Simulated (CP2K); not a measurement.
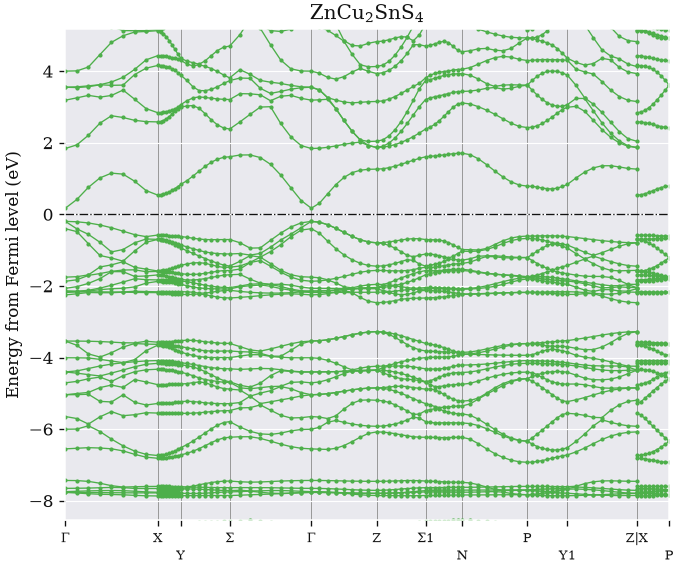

Band structure. Energies are counted from the Fermi level.

System: ZnCu₂SnS₄, space group I-42m (No. 121), 8 atoms in the primitive cell.

```
Sn Zn Cu S
1.0
     6.60879    0.00000    0.00000
     2.20141    6.23136    0.00000
    -4.40510   -3.11568    3.81624
Sn Zn Cu S
1 1 2 4
Direct
  0.50000 0.50000 0.00000
  0.00000 0.00000 0.00000
  0.75000 0.25000 0.50000
  0.25000 0.75000 0.50000
  0.10878 0.10878 0.48407
  0.62470 0.62470 0.51593
  0.37530 0.89122 0.00000
  0.89122 0.37530 0.00000
```

Computed with CP2K 2026.2: SCAN, POTENTIAL_UZH Sn GTH-SCAN-q4, Zn GTH-SCAN-q12, Cu GTH-SCAN-q11, S GTH-SCAN-q6; TZVP-MOLOPT-SCAN-GTH basis, no spin polarisation, no spin-orbit coupling, 7×7×7 k mesh.

Q: What does the band structure say about the gap?

A: The bands leave a gap. The gap along this path is 0.37 eV and direct: both edges lie at Γ.

Q: How many bands meet at the valence-band top?

A: Two bands meet at the valence-band top at Γ: it is doubly degenerate (spin aside).

The basis of atomic orbitals isn't converged, which shifts gaps and empty levels. Spin-orbit coupling is left out, which matters for Sn. LDA, GGA and most meta-GGA functionals understate gaps. The cell is a database's computed one. In reduced coordinates of the cell that was run, X is (0, 0, 0.5), Y is (−0.125, 0.125, 0.5), Σ is (−0.313, 0.313, 0.313), Z is (0.5, 0.5, −0.5), Σ1 is (0.313, 0.687, −0.313), N is (0, 0.5, 0), P is (0.25, 0.25, 0.25) and Y1 is (0.5, 0.5, −0.125).

Time and hardware: the SCAN band structure behind this (8 atoms in its input) took 5.2 min of wall time on 3 MPI ranks of Arm Neoverse V2. Command: `OMP_NUM_THREADS=1 mpirun -n 3 cp2k.psmp -i zncu2sns4_bands.inp -o zncu2sns4_bands.out`. The host was shared with other jobs.
